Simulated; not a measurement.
# Bi on the Cl site in SrCl₂: how the atoms around it move

Bi on the Cl site in SrCl₂, a crystal with space group Fm3̄m: neutral, in a supercell of 48 atoms. The atoms were relaxed with PBE.

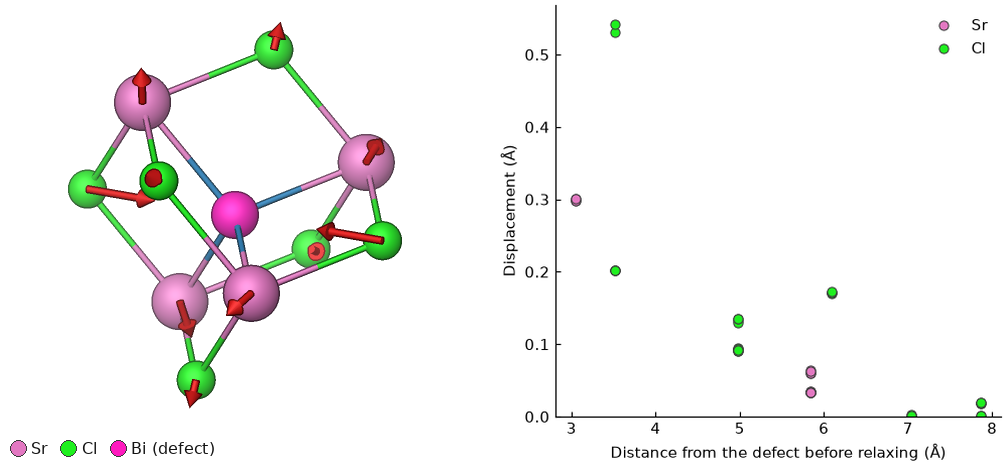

Left: the surroundings of the defect before relaxing, with arrows 3 times as long as the displacements. Right: how far each other atom moves.

The nearest neighbours of the Bi atom are four Sr. Their distance from it grows from 3.05 to 3.27 Å on average. Two Cl from farther out come as near as that, 2.98–2.99 Å away. The largest displacement of another atom is 0.54 Å; beyond 6.1 Å, half the shortest distance between a defect and its periodic image, no atom moves by more than 0.02 Å.

Measured cost: 2.4 min on 4 threads of Arm Neoverse V2, shared host (relaxation of atoms, PBE, Sr16BiCl31, 48 atoms, k-mesh 1×1×1, cutoff 420 eV).
